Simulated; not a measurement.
## N: single-point calculation

System: N (Pa-3, 8 atoms in the cell).
Method: DFT PBE, scalar-relativistic, plane waves, PAW, no spin polarisation.

The structure derives from a Materials Project entry. Figures and captions count atoms from 1; the log counts them from 0 in places.

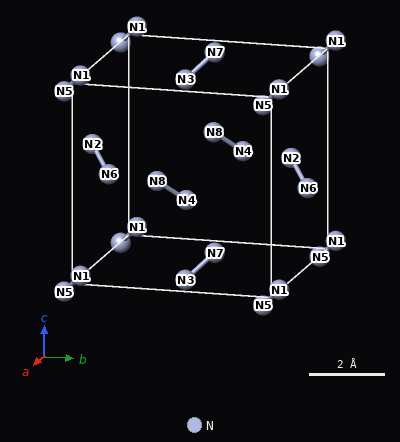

Fig. 1: The structure as given in the input (ball-and-stick view of the cell of the calculation, seen slightly off an axis; atoms are numbered from 1 in the order of the input). An atom can appear more than once, as a periodic image. Near neighbours in the periodic cell (some may lie outside the picture): N has 1 N at 1.11 Å.

Input:
```yaml
crystal:
  lattice:
    - [5.56051766, 0.0, 0.0]
    - [0.0, 5.56051766, 0.0]
    - [0.0, 0.0, 5.56051766]
  atoms:
    - { symbol: "N", position: [0.05739733, 0.05739733, 0.05739733] }
    - { symbol: "N", position: [0.44260267, 0.94260267, 0.55739733] }
    - { symbol: "N", position: [0.55739733, 0.44260267, 0.94260267] }
    - { symbol: "N", position: [0.94260267, 0.55739733, 0.44260267] }
    - { symbol: "N", position: [0.94260267, 0.94260267, 0.94260267] }
    - { symbol: "N", position: [0.55739733, 0.05739733, 0.44260267] }
    - { symbol: "N", position: [0.44260267, 0.55739733, 0.05739733] }
    - { symbol: "N", position: [0.05739733, 0.44260267, 0.55739733] }
basis:
  ecutwfc: 420
  fft_grid_basis: typed
kpoints:
  mp_grid: { grid: [6, 6, 6] }
hamiltonian:
  xc: pbe
  pseudopotentials: { kind: paw }
scf:
  occupations: { method: gaussian, width: 0.05 }
  n_extra_bands: 8
output:
  forces: true
  stress: false
  eigenvalues: true
  bader: false
  write_density: false
  volumetric_format: npy
  band_densities:
    - { e_range: [-4.24, -3.63] }
    - { e_range: [3.63, 4.15] }
    - { e_range: [-4.63, -3.61] }
    - { e_range: [-5.46, -4.9] }
    - { e_range: [-7.29, -7.04] }
    - { e_range: [-21.78, -21.65] }
  dos:
    e_range: [-30, 8]
    de: 0.02
    method: { smearing: { sigma: 0.03, scheme: gaussian } }
    projected: { site_lists: { "N": ["N"] } }
checkpoint:
  read: start.run
  write: ck
  compress: false
  write_wavefunctions: false
  write_every: 100000
```

Hardware: 2 threads of AMD EPYC (Zen 3), 189 GiB of memory available, shared host.

Launched with:
```bash
dft run input.yaml --threads 2 --pin off --max-ram 4096MiB --backend cpu --events-out ev --progress --plain --runs-dir out
```

Output:
```
scf.n_extra_bands = 8 over 20 filled bands (N_el = 40.0): the run solves 28 bands
Engine: dft, x86_64-unknown-linux-gnu
Pseudopotentials: kind: paw
Pseudopotential: N, paw, valence charge 5, recommended cutoff 420 eV (normal), N.paw
Functional definition: PBE
  parameter kappa = 0.804
  parameter beta = 0.06672455060314922
  exchange = pbe_x(kappa = kappa, mu = beta*pi^2/3)
  correlation = pbe_c(beta = beta)
Crystal: 8 atoms, lattice volume = 171.928 Å³
Basis set: ecut = 420 eV, 3407 PW (Γ), exchange–correlation on 80×80×80 points (8 copies of the dense FFT grid, shifted against one another)
Bands: 28, of which v1, the nominal top of the filled ones, is band 20 counted from 1 (19 counted from 0)
Symmetry: 24 space group operations
Space group: Pa-3 (ITA 205), of the structure as read, at distance tolerance 5.6e-5 Å
k-points: 24 of 216
Non-local potential: N, projectors of the file, l = 0: 2, l = 1: 2, l = 2: 1
PAW form: soft (Blöchl's): semilocal exchange-correlation on the pseudo side does not see the compensation charge
PAW one-centre angular grid: N, 110 points (default); XC on 64 Gauss nodes
Initial density: read from a saved state, or passed on in memory by an earlier SCF of this step, an earlier step, the calling program or the single point that the run made first
Stability of the state it starts from, as read at its close in the unpolarized treatment: not read negative (Ritz values of 1 − χ₀K, real part plus size of imaginary part, from 0.97 to 1.5, by its mixing steps under the symmetry group of the SCF that read it)
Initial wavefunctions: pseudopotential atomic-orbital guess
Functional: x = pbe(κ = 0.804, μ = 0.2195149727645171), c = pbe(β = 0.06672455060314922)
iter 1 solved again at ethr=9.19e-8 eV; its pass at ethr=3.10e-3 eV (dr2=3.68e-5 eV) is discarded
SCF iter   1: F=—  HF=-3072.101858 eV  |F-HF|=—  |Δ(HF+E_count)|=         —  Δρ=2.72e-6  dr2=8.58e-9  ethr=9.19e-8  ⟨swp⟩=3.1  Hψ=4917  notcnv=0
eigensolver tolerance schedule: the retry pair's looser diagonalisation over-reported the residual by 4282.80 of it (diagonalisation noise at 0.15 of the residual, at the tolerance the schedule requests for it); recorded, not acted on — ethr = c·dr2/N_el stays at c = 1.0e-1
preconditioner: auto → Resta (q_TF=auto, 2.140 Å⁻¹)  ε∞=2.9  [insulator: Δε(μ)=7.281 eV  Ē_g=12.962 eV  σ=0.050 eV  W_gap=1.00  n_scr=26 (ndim 8)  ℏωp=17.9 eV  f_vac=0.219  D(μ)=0.00/eV (n_scr^D=0)  ε∞_Penn≈2.9]
SCF iter   2: F=-3072.101858 eV  HF=-3072.101858 eV  |F-HF|=2.14e-9  |Δ(HF+E_count)|=   3.67e-8  Δρ=1.34e-6  dr2=2.92e-9  ethr=2.15e-11  ⟨swp⟩=4.4  Hψ=2296  notcnv=0
SCF 1 converged in 2 iterations: F = -3072.101858 eV  dr2 = 2.92e-9
  greatest PAW one-centre occupation: 0.856 electrons in one spin orbital (limit 2), on the N atom at site 6 (counted from 0), in its partial waves of l = 0
SCF converged after 2 iterations
Free energy (F): -3072.101858 eV
Harris-Foulkes:  -3072.101858 eV  (|F-HF|=2.14e-9)
Internal energy: -3072.101858 eV  (E = F + TS)
E sigma→0 (E₀):  -3072.101858 eV
Fermi energy:    -1.718891 eV
--- Per-component energies (eV) ---
  E_band       = -413.386250
  E_kinetic    = 1002.327374
  E_local      = -2911.441311  (includes V_loc(G=0)·N_el)
  E_nonlocal   = 383.520542
  E_hartree    = 924.391991
  E_xc         = -460.723338
  E_vxc        = -582.723617  (∫ρ·V_xc dr)
  E_paw        = -1018.407226  (= ΣΔE_a)
  E_vpaw       = -153.852884  (= ΣTr[D̂ρ^β])
  E_aug_tail   = 0.000706  (compensation charges beyond the density's cutoff)
  E_ewald      = -991.770596
  E_smearing   = -0.000000  (= −TS)
  E_closure    = -0.000000  (closes the sum)
  Σ components = -3072.101858   (vs F -3072.101858, Δ=0.00e0)
--- Forces (eV/Å), atoms counted from 1 ---
  atom   1  N     -0.34731030    -0.34731030    -0.34731030
  atom   2  N      0.34731030     0.34731030    -0.34731030
  atom   3  N     -0.34731030     0.34731030     0.34731030
  atom   4  N      0.34731030    -0.34731030     0.34731030
  atom   5  N      0.34731030     0.34731030     0.34731030
  atom   6  N     -0.34731030    -0.34731030     0.34731030
  atom   7  N      0.34731030    -0.34731030    -0.34731030
  atom   8  N     -0.34731030     0.34731030    -0.34731030
  max |Σ_I F_I| component: 1.11e-16 eV/Å
--- Band table (eV; the first three rows and the last of 24) ---
  k-point 0: bands = ["-23.4678", "-23.3999", "-23.3999", "-23.3999", "-8.9789", "-8.9789", "-8.9789", "-8.7878", "-7.0486", "-7.0486", "-7.0486", "-6.8413", "-6.8413", "-6.6488", "-6.6488", "-6.6488", "-6.3221", "-5.3893", "-5.3893", "-5.3893", "1.9216", "1.9216", "1.9216", "2.8249", "2.8249", "2.8249", "3.1268", "3.1268"]
  k-point 1: bands = ["-23.4632", "-23.4043", "-23.3997", "-23.3997", "-8.9753", "-8.9742", "-8.9653", "-8.7999", "-7.0653", "-7.0458", "-7.0420", "-6.8622", "-6.8324", "-6.7609", "-6.6704", "-6.6651", "-6.1538", "-5.4162", "-5.3817", "-5.3813", "1.9770", "1.9826", "2.0115", "2.7981", "2.8052", "2.8471", "3.0653", "3.1088"]
  k-point 2: bands = ["-23.4507", "-23.4168", "-23.3996", "-23.3996", "-8.9676", "-8.9656", "-8.9290", "-8.8335", "-7.0983", "-7.0693", "-7.0191", "-6.9150", "-6.8366", "-6.8055", "-6.7281", "-6.7080", "-5.8933", "-5.5048", "-5.3670", "-5.3664", "2.1070", "2.1206", "2.2534", "2.7284", "2.7452", "2.8728", "2.9051", "3.0565"]
  k-point 23: bands = ["-23.4163", "-23.4163", "-23.4163", "-23.4163", "-8.9770", "-8.9770", "-8.9770", "-8.9770", "-7.0382", "-7.0382", "-7.0382", "-7.0382", "-6.6441", "-6.6441", "-6.6441", "-6.6441", "-5.6064", "-5.6064", "-5.6064", "-5.6064", "2.5731", "2.5731", "2.5731", "2.5731", "2.7781", "2.7781", "2.7781", "2.7781"]
--- Band densities, each state counted as filled ---
  window                                       electrons  max residual (eV)  cut levels
  e_range: [-4.24, -3.63]                       7.750000             1.3e-6           0
  e_range: [3.63, 4.15]                         4.046296             2.2e-4           0
  e_range: [-4.63, -3.61]                       8.000000             1.3e-6           0
  e_range: [-5.46, -4.9]                       16.000000             2.1e-6           0
  e_range: [-7.29, -7.04]                       8.000000             1.7e-6           0
  e_range: [-21.78, -21.65]                     8.000000             2.3e-6           0
```

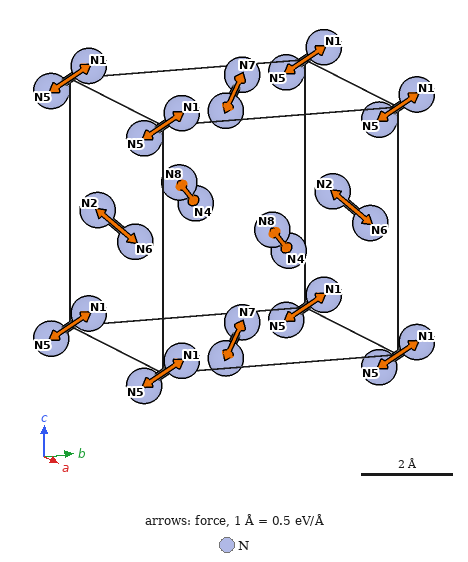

Fig. 2: Forces on the atoms as orange arrows (ball-and-stick view of the cell of the calculation, seen slightly off an axis; atoms are numbered from 1 in the order of the input). The largest act on all 8 N atoms (0.60 eV/Å). The geometry is not a stationary point of this energy.

Summary:

| quantity | value |
| --- | --- |
| outcome | converged |
| space group (tolerance 0.01 Å) | Pa-3 (205) |
| electrons treated | 40 |
| free energy | −3072.1019 eV |
| Fermi energy | −1.719 eV |
| gap on the k-point mesh | 7.28 eV |
| largest force (length of the vector) | 0.602 eV/Å |
| wall time | 8.8 s (CPU time 15 s) |
| peak memory | 0.44 GiB |
